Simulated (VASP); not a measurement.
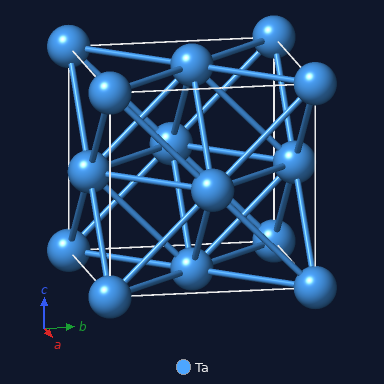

System: Ta, space group Fm-3m (No. 225). The picture shows the conventional cell.

Structure:
```yaml
crystal:
  lattice:
    - [0.00000, 2.08593, 2.08593]
    - [2.08593, 0.00000, 2.08593]
    - [2.08593, 2.08593, 0.00000]
  atoms:
    - { symbol: Ta, position: [0.00000, 0.00000, 0.00000] }
```

Calculation (VASP 6.6.1): plane-wave DFT, no spin polarisation; energies at scaled volumes of the given cell, shape and fractions fixed, counted from the fit's minimum, third-order Birch-Murnaghan fit. Level: PBEsol.

- k mesh: 10×10×10
- occupations: Fermi–Dirac
- smearing width: 0.05 eV
- potentials: VASP PAW PBE potentials, recommended
- wave cutoff: 520 eV

Describe the result: the energy and pressure against volume. The volume takes the values 17.43, 17.79, 18.15, 18.52, 18.88 Å³/atom.

A third-order Birch–Murnaghan fit gives V0 = 18.15 Å³/atom, B0 = 205 GPa and B′ = 4.1. The energy is 19.95 meV/atom at volume 17.43 Å³/atom and 17.32 meV/atom at 18.88 Å³/atom; the lowest computed point is at volume 18.15 Å³/atom (0.00 meV/atom). The pressure falls from 9.05 GPa at volume 17.43 Å³/atom to −7.47 GPa at 18.88 Å³/atom, and changes sign near 18.15 Å³/atom.

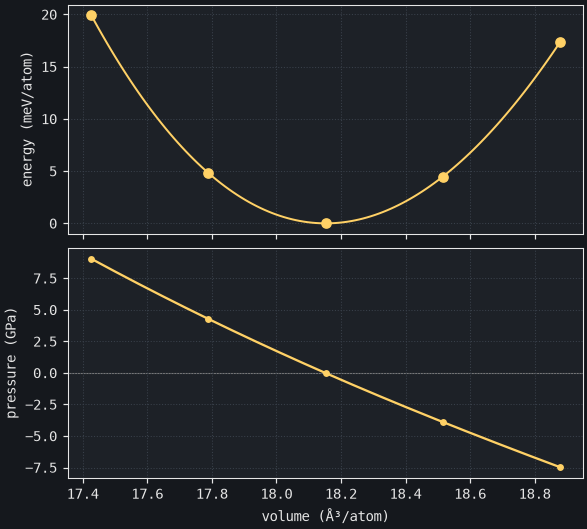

Timing: 5 timed runs behind this (PBEsol equation of state) took 7 to 36 s of wall time each (median 7.3 s), on one MPI rank of Intel Xeon Platinum 8375C (Ice Lake). Launch command: `mpirun -np 1 vasp_std > vasp.out`. The hosts were shared with other jobs.
